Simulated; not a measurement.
Single-point calculation, with input and output: C₃H₁₀BCl

C₃H₁₀BCl, computed with RKS PBE0-D4/def2-TZVPP.

The geometry is the reactant side of a reaction. The reaction was set up to form B1–Cl6 and C2–H5 and to break B1–C2 and H5–Cl6 (atoms counted from 1 in the order of the input); sticks are drawn by distance alone. The geometry comes from this level: PBE0-D4/def2-TZVP.

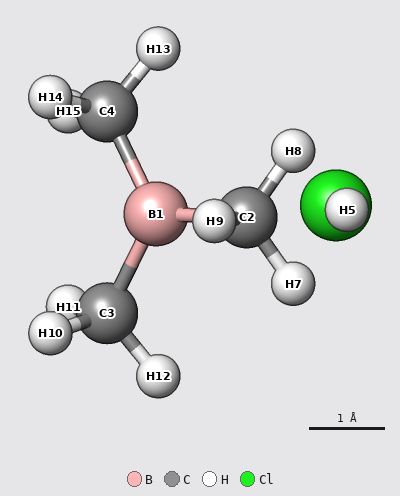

Figure 1. The structure as given in the input (ball-and-stick view, seen on its broad side; atoms are numbered from 1 in the order of the input).

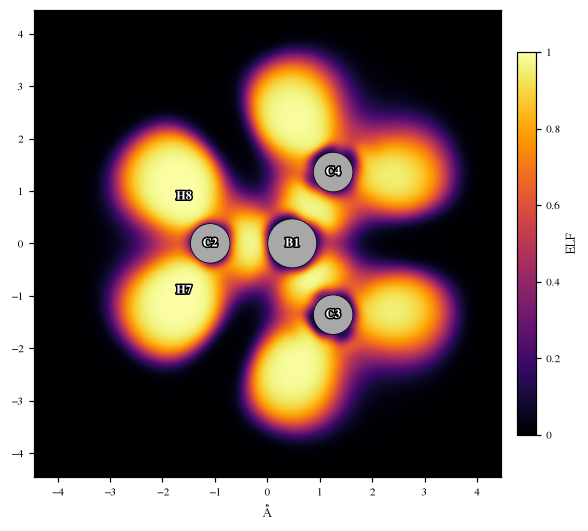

Figure 2. ELF on the plane of atoms C3, B1 and C4. Grey discs, where drawn, cover atomic cores. C–B (1.57 Å): the ELF peaks at about 0.95 between the atoms, which marks localised, shared-pair bonding.

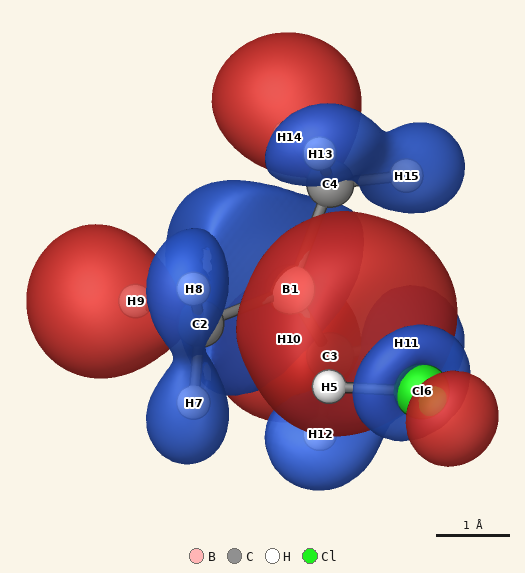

Figure 3. The LUMO at ±0.05 Å⁻³ᐟ² (blue and red are the two phases), seen at an oblique angle. It lies mainly on B1 (45 %), C2 (10 %), C3 (10 %) and C4 (10 %). Its energy is −0.30 eV.

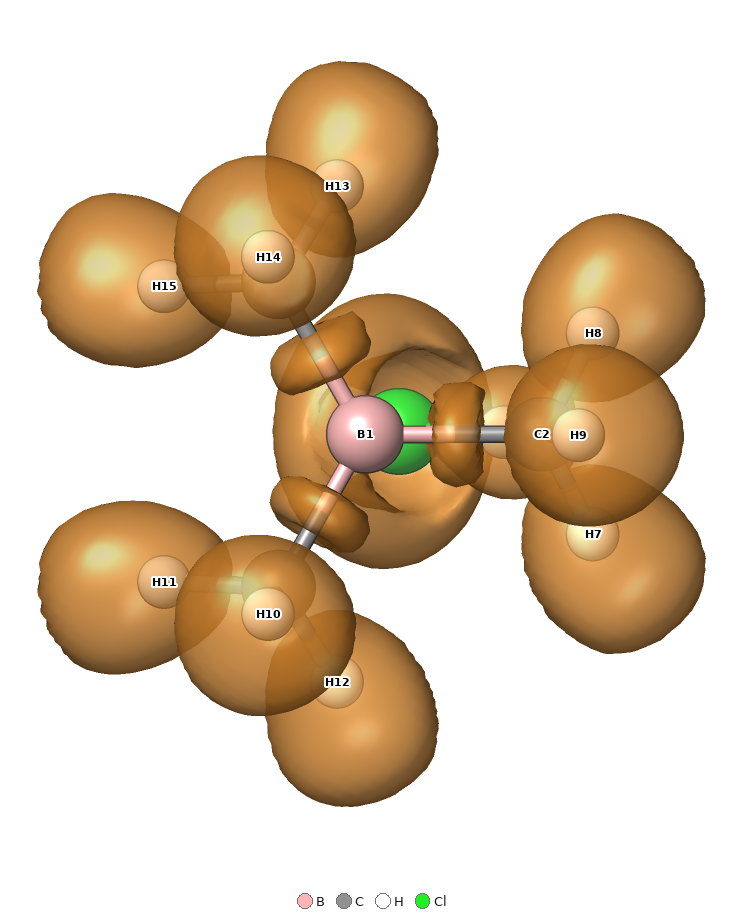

Figure 4. Isosurface of the ELF at 0.85 (orange), seen at a tilt. Only the valence region is drawn (cores and ρ < 0.01 e/Å³ removed).

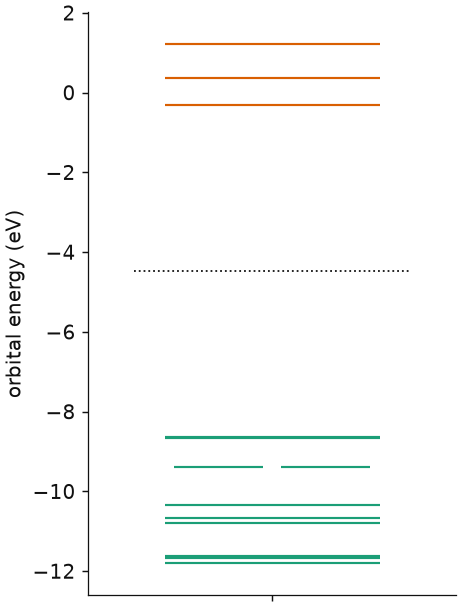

Figure 5. Orbital energies near the frontier; the dotted line parts filled from empty levels, and levels within 0.02 eV of each other stand side by side. Highest filled −8.63 eV, lowest empty −0.30 eV, 8.33 eV apart.

These pictures come from the run below.

Input file
```yaml
crystal:
  periodic: [false, false, false]
  atoms:
    - {symbol: B, position_ang: [-0.151487, -0.283966, -0.031249]}
    - {symbol: C, position_ang: [1.187696, -0.432855, 0.786121]}
    - {symbol: C, position_ang: [-0.146741, -0.534913, -1.579213]}
    - {symbol: C, position_ang: [-1.504488, -0.065172, 0.730781]}
    - {symbol: H, position_ang: [1.361103, 2.043263, 0.384445]}
    - {symbol: Cl, position_ang: [0.730762, 3.004861, -0.181621]}
    - {symbol: H, position_ang: [2.096727, -0.209056, 0.219783]}
    - {symbol: H, position_ang: [1.202499, 0.100730, 1.741230]}
    - {symbol: H, position_ang: [1.265878, -1.498664, 1.049114]}
    - {symbol: H, position_ang: [-0.307750, -1.613643, -1.727569]}
    - {symbol: H, position_ang: [-0.959555, -0.032873, -2.108751]}
    - {symbol: H, position_ang: [0.800906, -0.299315, -2.069143]}
    - {symbol: H, position_ang: [-1.403615, 0.462153, 1.682263]}
    - {symbol: H, position_ang: [-1.897814, -1.063850, 0.974773]}
    - {symbol: H, position_ang: [-2.274120, 0.423400, 0.129034]}
basis:
  gaussian: {orbitals: def2-TZVPP}
hamiltonian: {xc: pbe0, dispersion: d4}
output: {orbitals: {seedname: orbitals}}
```

Launch command:
```bash
dft run in.yaml --threads 8 --pin off --events-out ev --progress --plain --max-ram 19148MiB
```

The program's output
```
Functional definition: PBE0
  name "PBE0"
  cite "Adamo & Barone, J. Chem. Phys. 110, 6158 (1999) doi:10.1063/1.478522"
  cite "Perdew, Burke & Ernzerhof, Phys. Rev. Lett. 77, 3865 (1996) doi:10.1103/PhysRevLett.77.3865"
  parent pbe
  parameter a = 0.25
  parameter kappa = 0.804
  parameter beta = 0.06672455060314922
  exchange = (1 - a)*pbe_x(kappa = kappa, mu = beta*pi^2/3) + a*exact_x
  correlation = pbe_c(beta = beta)
1624 factors; their error is unknown
mean field evaluation 1: about -16453.5097 eV, gradient 7.6e1 eV
mean field evaluation 2: about -16450.3927 eV, gradient 7.9e1 eV
mean field evaluation 4: about -16466.4546 eV, gradient 3.0e0 eV
mean field evaluation 8: about -16466.4778 eV, gradient 1.3e-1 eV
mean field evaluation 16: about -16466.4934 eV, gradient 2.1e-4 eV
mean field -16466.49344995 eV, -605.1324728957 hartree, gradient 2.2e-5 eV, S^2 0.000000; 0 other end points of the search recorded, 0 dependent functions left out
reference -16466.49348596 eV, -605.1324742190 hartree; 25, 25 occupied and 281, 281 virtual orbitals, 1624 factors
Total energy: -16466.73091175 eV, -605.1411994556 hartree
```

Results in brief

```csv
quantity,value
outcome,converged
total energy,−16466.7309 eV
mean-field energy,−16466.4935 eV
dispersion energy,−0.2374 eV
SCF solution under orbital rotations,stable
HOMO,−8.63 eV
LUMO,−0.30 eV
hardware,"8 threads of Arm Neoverse V1, 23 GiB of memory available, shared host"
wall time,2.6 s (CPU time 18 s)
peak memory,0.86 GiB
```
